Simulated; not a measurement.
**Run report: Ni, field-gradient calculation**

- system: Ni (I4/mmm, 1 atom in the cell)
- method: DFT, PBE, PAW with the program's default frozen-core files, scalar-relativistic, spin-polarised

The structure derives from an entry of the Crystallography Open Database. It belongs to a series of runs on one base structure; here: zz strain of -2 %, PAW files. Figures and captions count atoms from 1; the log counts them from 0 in places.

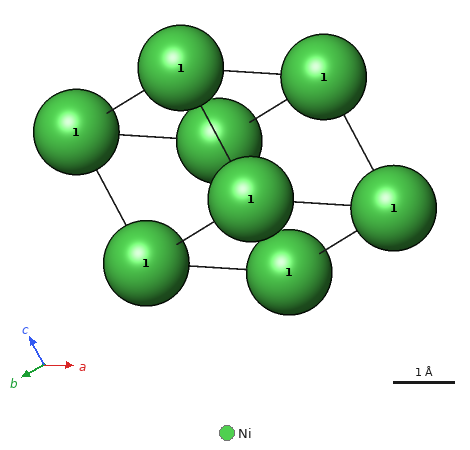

*The structure as given in the input (spheres-only view of the reduced cell, seen at an oblique angle; atoms are numbered from 1 in the order of the input).*

## Input file
```yaml
crystal:
  lattice:
    - [0.0, 1.76795, 1.732591]
    - [1.76795, 0.0, 1.732591]
    - [1.76795, 1.76795, 0.0]
  atoms:
    - { symbol: Ni, position: [0.0, 0.0, 0.0], spin: 1.5 }
magnetization:
  spin_polarized: true
kpoints:
  mp_grid: { grid: [20, 20, 20] }
scf:
  occupations: { method: fermi_dirac, width: 0.05 }
hamiltonian:
  xc: pbe
  pseudopotentials: { kind: paw }
output:
  forces: true
  stress: true
  eigenvalues: true
  efg: { contact_densities: true }
  write_density: true
  write_potential: true
  elf: true
  volumetric_format: npy
```

Launch command:
```bash
dft run input.yaml --threads 1 --pin off --max-ram 3072MiB --backend cpu --events-out ev --progress --plain --runs-dir out
```

## Log
```
Engine: dft, aarch64-unknown-linux-gnu
Pseudopotentials: kind: paw
Pseudopotential: Ni, paw, valence charge 18, recommended cutoff 420 eV (normal), Ni.paw
Functional definition: PBE
  parameter kappa = 0.804
  parameter beta = 0.06672455060314922
  exchange = pbe_x(kappa = kappa, mu = beta*pi^2/3)
  correlation = pbe_c(beta = beta)
Crystal: 1 atoms, lattice volume = 10.831 Å³
Basis set: ecut = 420 eV, 181 PW (Γ), exchange–correlation on 36×36×36 points (8 copies of the dense FFT grid, shifted against one another)
Bands: 14, of which v1, the nominal top of the filled ones, is band 9 counted from 1 (8 counted from 0)
Symmetry: 16 space group operations
Space group: I4/mmm (ITA 139), of the structure as read, at distance tolerance 2.2e-5 Å
Magnetic group: BNS 139.531 (UNI 1191), of the structure as read, at distance tolerance 2.2e-5 Å
k-points: 641 of 8000
Non-local potential: Ni, projectors of the file, l = 0: 3, l = 1: 2, l = 2: 3, l = 3: 1
PAW form: soft (Blöchl's): semilocal exchange-correlation on the pseudo side does not see the compensation charge
PAW one-centre angular grid: Ni, 590 points (default); XC on 64 Gauss nodes
Initial density: superposition of atomic densities (chi_scale 0.1, normalization cell)
Starting moments: Σ|m| = 1.5 μB on 1 of 1 site
Initial wavefunctions: pseudopotential atomic-orbital guess
Functional: x = pbe(κ = 0.804, μ = 0.2195149727645171), c = pbe(β = 0.06672455060314922)
SCF iter   1: F=—  HF=-5839.055520 eV  |F-HF|=—  |Δ(HF+E_count)|=         —  Δρ=1.08e-1 (↑1.08e-1 ↓3.27e-2)  dr2=7.10e-1  dr2_m=3.61e-1  M=0.908 μB ∫|m|=0.973 μB  β_m=0.30  ethr=3.10e-3  ⟨swp⟩=5.7  Hψ=94567  notcnv=0
Mixer restart at iter 1: flushing history
preconditioner: auto → none  [metal: Δε(μ)=0.003 eV  Ē_g=15.964 eV  σ=0.050 eV  W_gap=0.01  n_scr=0 (ndim 8)  ℏωp=35.7 eV  f_vac=0.000  D(μ)=1.26/eV (n_scr^D=14)]
SCF iter   2: F=—  HF=-5838.896411 eV  |F-HF|=—  |Δ(HF+E_count)|=   1.59e-1  Δρ=9.60e-2 (↑3.09e-2 ↓9.60e-2)  dr2=2.97e-1  dr2_m=3.58e-1  M=0.791 μB ∫|m|=0.857 μB  β_m=0.30  ethr=3.10e-3  ⟨swp⟩=2.7  Hψ=38509  notcnv=0  defer=469
SCF iter   3: F=—  HF=-5839.192295 eV  |F-HF|=—  |Δ(HF+E_count)|=   2.96e-1  Δρ=5.35e-2 (↑4.16e-2 ↓5.35e-2)  dr2=8.35e-3  dr2_m=2.21e-1  M=0.778 μB ∫|m|=0.852 μB  β_m=0.17  ethr=1.65e-3  ⟨swp⟩=2.5  Hψ=32007  notcnv=0  defer=471
SCF iter   4: F=—  HF=-5839.446799 eV  |F-HF|=—  |Δ(HF+E_count)|=   2.55e-1  Δρ=3.92e-2 (↑3.53e-2 ↓3.92e-2)  dr2=1.33e-3  dr2_m=1.36e-1  M=0.726 μB ∫|m|=0.805 μB  β_m=0.24  ethr=4.64e-5  ⟨swp⟩=2.4  Hψ=37700  notcnv=0  defer=532
SCF iter   5: F=—  HF=-5839.685487 eV  |F-HF|=—  |Δ(HF+E_count)|=   2.39e-1  Δρ=1.77e-2 (↑1.77e-2 ↓1.02e-2)  dr2=3.68e-3  dr2_m=1.87e-2  M=0.669 μB ∫|m|=0.756 μB  β_m=0.43  ethr=7.36e-6  ⟨swp⟩=2.3  Hψ=40404  notcnv=0  defer=542
SCF iter   6: F=—  HF=-5839.724917 eV  |F-HF|=—  |Δ(HF+E_count)|=   3.94e-2  Δρ=2.57e-3 (↑2.57e-3 ↓2.28e-3)  dr2=1.44e-3  dr2_m=7.15e-6  M=0.639 μB ∫|m|=0.729 μB  β_m=0.72  ethr=7.36e-6  ⟨swp⟩=2.3  Hψ=32054  notcnv=0  defer=542
SCF iter   7: F=—  HF=-5839.726449 eV  |F-HF|=—  |Δ(HF+E_count)|=   1.53e-3  Δρ=2.74e-3 (↑1.42e-3 ↓2.74e-3)  dr2=1.05e-3  dr2_m=5.65e-5  M=0.638 μB ∫|m|=0.728 μB  β_m=0.86  ethr=7.36e-6  ⟨swp⟩=1.0  Hψ=17948  notcnv=0  defer=545
SCF iter   8: F=—  HF=-5839.727048 eV  |F-HF|=—  |Δ(HF+E_count)|=   5.99e-4  Δρ=1.80e-4 (↑6.84e-5 ↓1.80e-4)  dr2=3.29e-6  dr2_m=4.41e-7  M=0.636 μB ∫|m|=0.727 μB  β_m=0.93  ethr=5.82e-6  ⟨swp⟩=2.1  Hψ=23938  notcnv=0  defer=558
SCF iter   9: F=—  HF=-5839.727048 eV  |F-HF|=—  |Δ(HF+E_count)|=   4.73e-8  Δρ=4.51e-5 (↑2.54e-5 ↓4.51e-5)  dr2=3.11e-7  dr2_m=1.41e-8  M=0.636 μB ∫|m|=0.727 μB  β_m=0.96  ethr=1.83e-8  ⟨swp⟩=2.6  Hψ=29709  notcnv=0  defer=558
SCF iter  10: F=—  HF=-5839.727049 eV  |F-HF|=—  |Δ(HF+E_count)|=   2.31e-8  Δρ=1.43e-5 (↑2.70e-6 ↓1.43e-5)  dr2=1.47e-8  dr2_m=4.50e-9  M=0.636 μB ∫|m|=0.727 μB  β_m=0.98  ethr=1.73e-9  ⟨swp⟩=1.9  Hψ=22459  notcnv=0  defer=558
SCF iter  11: F=-5839.727049 eV  HF=-5839.727049 eV  |F-HF|=6.13e-10  |Δ(HF+E_count)|=  7.53e-10  Δρ=2.37e-6 (↑1.20e-6 ↓2.37e-6)  dr2=7.91e-10  dr2_m=4.17e-11  M=0.636 μB ∫|m|=0.727 μB  ethr=8.15e-11  ⟨swp⟩=6.8  Hψ=95821  notcnv=0
SCF 1 converged in 11 iterations: F = -5839.727049 eV  dr2 = 7.91e-10
  greatest PAW one-centre occupation: 1.001 electrons in one spin orbital (limit 2), on the Ni atom at site 0 (counted from 0), in its partial waves of l = 1
```

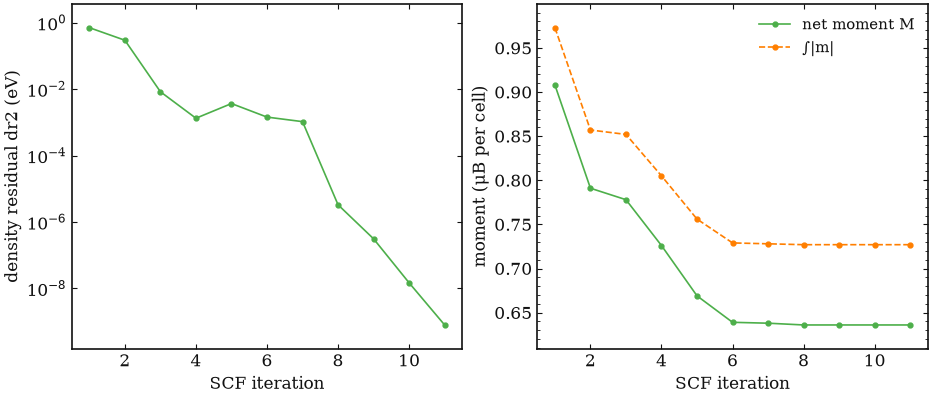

*Convergence of the self-consistent field: density residual dr2 and magnetic moment against the SCF iteration.*

The residual comes down, with one marked jump up, by a factor of about 3, at step 5. The net moment goes from 0.9 to 0.6 μB per cell.

```
SCF converged after 11 iterations
Magnetization: 0.6364 μB (9.3182 up, 8.6818 down)
Absolute magnetization: 0.7280 μB (∫|ρ↑−ρ↓|, with the PAW one-centre terms)
Spin contamination: 0.0070 ħ² per cell (⟨S²⟩ above its minimum at these occupations)
Per-site moments (μB) at R_I (Å): [(0.6755534279060375, 1.021095302452952)]
Free energy (F): -5839.727049 eV
Harris-Foulkes:  -5839.727049 eV  (|F-HF|=6.13e-10)
Internal energy: -5839.713329 eV  (E = F + TS)
E sigma→0 (E₀):  -5839.720189 eV
Entropy (-TS):   -0.013720 eV (-13.720 meV/atom)
Fermi energy:    18.289995 eV
--- Per-component energies (eV) ---
  E_band       = -282.639673
  E_kinetic    = 282.185782
  E_local      = -3429.532472  (includes V_loc(G=0)·N_el)
  E_nonlocal   = 635.468279
  E_hartree    = 1431.771662
  E_xc         = -84.850994
  E_vxc        = -109.418907  (∫ρ·V_xc dr)
  E_paw        = -1629.559360  (= ΣΔE_a)
  E_vpaw       = -524.888337  (= ΣTr[D̂ρ^β])
  E_aug_tail   = 0.000507  (compensation charges beyond the density's cutoff)
  E_ewald      = -3045.196733
  E_smearing   = -0.013720  (= −TS)
  E_closure    = -0.000000  (closes the sum)
  Σ components = -5839.727049   (vs F -5839.727049, Δ=0.00e0)
--- Forces (eV/Å), atoms counted from 1 ---
  atom   1  Ni    -0.00000000     0.00000000    -0.00000000
  max |Σ_I F_I| component: 1.97e-31 eV/Å
--- Stress (GPa, compression-positive) ---
        0.387384       0.000000      -0.000000
        0.000000       0.387384      -0.000000
       -0.000000      -0.000000       2.727535
  P = ⅓ Tr σ = 1.1674 GPa (11.674 kbar)
--- PAW observables at the nuclei: V_zz in 10²¹ V/m², potentials from the cell's mean, atoms counted from 1 ---
  atom   1  Ni V_zz =    -0.128937   η = 0.0000   by run symmetry: allowed
            electrostatic potential = -3576.097694 V   contact ρ = 130407.596989 e/Å³   contact ρ_s (e/Å³): all electrons -1.391283, valence +0.577752
--- Band table (eV; the first three rows and the last of 1282) ---
  k-point 0 ↑: bands = ["-85.3998", "-45.6576", "-45.6576", "-45.6490", "9.1296", "15.7704", "15.7704", "15.8917", "16.9383", "17.0743", "41.8220", "45.7422", "45.7422", "45.9799"]
  k-point 1 ↑: bands = ["-85.3990", "-45.6619", "-45.6585", "-45.6509", "9.2281", "15.7581", "15.7929", "15.9002", "16.9299", "17.0634", "41.5280", "44.4071", "45.4647", "45.6250"]
  k-point 2 ↑: bands = ["-85.3965", "-45.6768", "-45.6611", "-45.6541", "9.5198", "15.7021", "15.8532", "15.9454", "16.9115", "17.0366", "40.1066", "43.1510", "44.9117", "45.0755"]
  k-point 640 ↓: bands = ["-84.5015", "-45.0390", "-44.9179", "-44.9179", "13.9181", "14.6237", "18.3573", "18.7009", "18.7009", "20.9128", "28.0808", "32.7351", "32.7351", "37.7671"]
```

## File rho_z.tsv
```
# z_ang	rho[e/angstrom^3]	rho_spin[e/angstrom^3]
# format = dft-planar-average/11
# lattice	0.000000000	1.767950000	1.732591000
# lattice	1.767950000	0.000000000	1.732591000
# lattice	1.767950000	1.767950000	0.000000000
# sites	1
# site	28	0.000000000	0.000000000	0.000000000
0.000000	4.573538e0	2.023881e-1
0.138903	4.152833e0	1.780821e-1
0.277807	3.146786e0	1.242272e-1
0.416710	2.065585e0	7.319660e-2
0.555613	1.249978e0	3.860367e-2
0.694516	7.538995e-1	1.779458e-2
0.833420	4.888143e-1	5.548866e-3
0.972323	3.600192e-1	-1.606987e-3
1.111226	3.062299e-1	-5.179097e-3
1.250129	2.924816e-1	-6.143220e-3
1.389033	3.062299e-1	-5.179097e-3
1.527936	3.600192e-1	-1.606987e-3
1.666839	4.888143e-1	5.548866e-3
1.805743	7.538995e-1	1.779458e-2
1.944646	1.249978e0	3.860367e-2
2.083549	2.065585e0	7.319660e-2
2.222452	3.146786e0	1.242272e-1
2.361356	4.152833e0	1.780821e-1
```

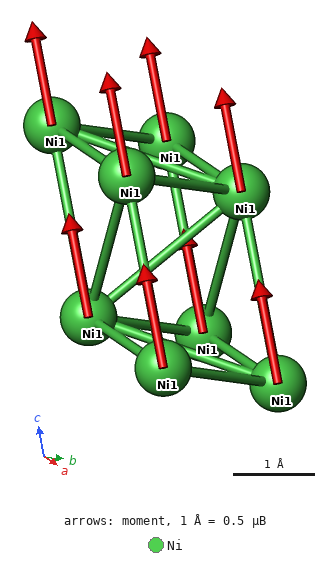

*Magnetic moments of the sites as red arrows (ball-and-stick view of the reduced cell, seen slightly off an axis; atoms are numbered from 1 in the order of the input); small moments hardly show. The run is collinear, so the axis drawn is arbitrary.*

Site moments: Ni1 (0.68 μB). They are counted near the atoms and needn't add up to the moment of the cell.

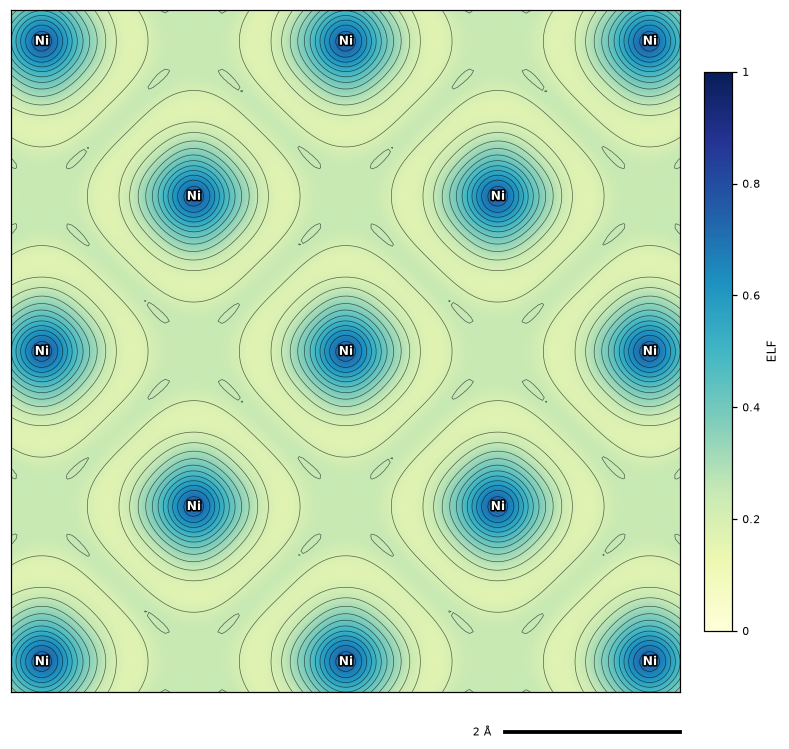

*ELF on the (110) plane of the conventional cell.*

Ni–Ni (2.48 Å): the ELF is about 0.25 at the midpoint (no localised pair between them). The strong features right at Ni lie inside the PAW spheres (semicore, d or f shells) and say nothing about bonding. The fields are those of the smooth PAW valence density.

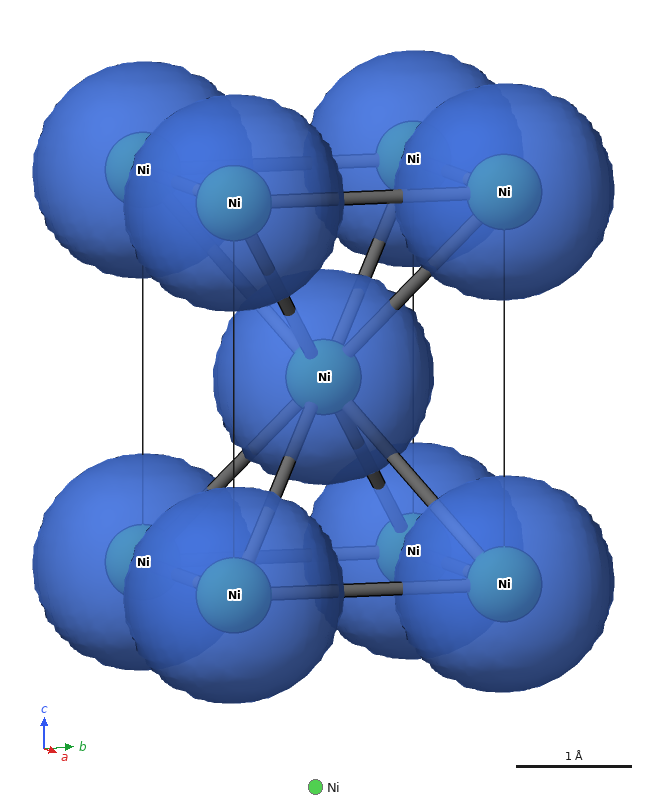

*Isosurface of the valence charge density (pseudo) at 0.5 e/Å³ (blue), seen slightly off an axis. Sticks mark near contacts. The outline is the cell set on symmetry axes.*

At this value the density breaks into separate islands; it holds about 85 % of the electrons treated as valence (semicore included). It is pinched off along the Ni–Ni (2.48 Å) contacts. On the grid the lowest density along these lines, outside the cores, is 0.32 e/Å³ (Ni–Ni, 2.48 Å).

## Summary

| quantity | value |
| --- | --- |
| outcome | converged |
| space group (tolerance 0.01 Å) | I4/mmm (139) |
| electrons treated | 18 |
| free energy | −5839.7270 eV |
| Fermi energy | 18.290 eV |
| net moment of the cell | 0.64 μB |
| integrated absolute moment | 0.73 μB |
| pressure | 1.17 GPa |
| field gradient V_zz (10²¹ V/m²) | Ni −0.13 |
| largest force (length of the vector) | under 0.001 eV/Å |
| hardware | 1 thread of Arm Neoverse V2, 112 GiB of memory available, shared host |
| wall time | 23 s |
| peak memory | 0.47 GiB |
